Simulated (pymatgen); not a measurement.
# Indexing a cubic powder pattern

A cubic substance gives the powder pattern below with neutrons of 2.0775 Å. The first six lines stand at 2θ = 32.35°, 37.53°, 42.16°, 46.40°, 54.12° and 64.48°. What is the lattice, and how long is the edge of its cell?

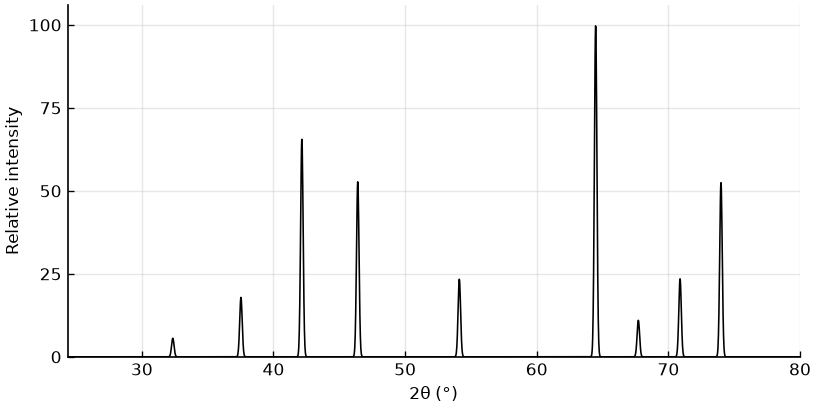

## Working

For a cubic cell sin² θ = λ²(h² + k² + l²)/(4a²), so the values of sin² θ stand to each other as sums of three squares. Divided by the first they become whole only when multiplied by 3:

| 2θ (°) | sin² θ | ratio to the first | × 3 | hkl | a (Å) |
| --- | --- | --- | --- | --- | --- |
| 32.35 | 0.07760 | 1.000 | 3 | 111 | 6.459 |
| 37.53 | 0.10348 | 1.333 | 4 | 200 | 6.458 |
| 42.16 | 0.12936 | 1.667 | 5 | 210 | 6.458 |
| 46.40 | 0.15519 | 2.000 | 6 | 211 | 6.459 |
| 54.12 | 0.20696 | 2.667 | 8 | 220 | 6.458 |
| 64.48 | 0.28459 | 3.667 | 11 | 311 | 6.458 |

The sums are 3, 4, 5, 6, 8, 11. Lines such as (210), which mixes even and odd indices and has an odd sum, rule out both face and body centring, so the lattice is primitive. Each line then gives a = λ√(h² + k² + l²)/(2 sin θ); the mean is 6.458 Å. The pattern is a simulation for PdSb₂, whose cell in it measures 6.458 Å. Lines under 0.5 % of the strongest are left out.

Cost of the run (pymatgen, neutron powder pattern, Sb2Pd): 1.3 s of wall time on 1 thread of Arm Neoverse V2, shared host.
